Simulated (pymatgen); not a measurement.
# What a change of the lattice constants does to the lines of SrC₂

SrC₂ in the tetragonal space group I4/mmm; a = 4.114 Å and c = 6.766 Å. Kinematic patterns for Cu Kα radiation (1.5418 Å), computed for this cell and for copies with all axes scaled by −2.0 % and +0.5 %.

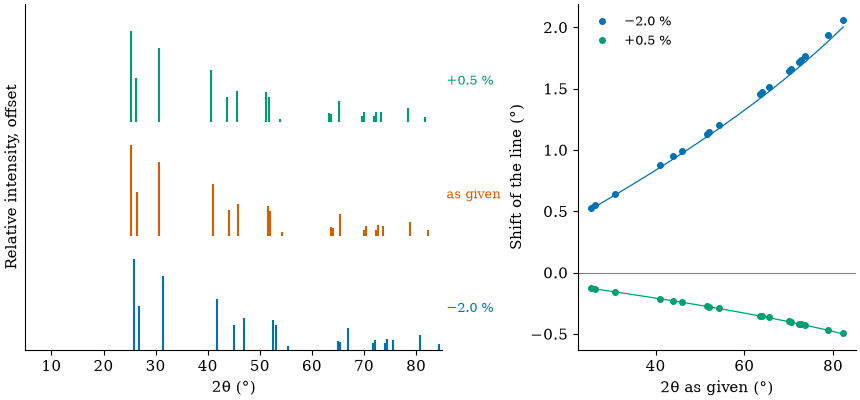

When every axis shrinks by 2.0 %, (101) at 25.34° moves by 0.53° and (303) at 82.28° by 2.06°. Differentiating Bragg's law gives Δ(2θ) = −2 tan θ · Δd/d (the curves on the right), so the same strain shifts lines at high angles most. That's why lattice constants are best taken from them.

Measured cost of the runs behind these results (pymatgen, X-ray powder pattern, SrC2): 3 runs, 1.9 to 2.1 s each, on 1 thread of AMD EPYC 9R14 (Zen 4), shared host.
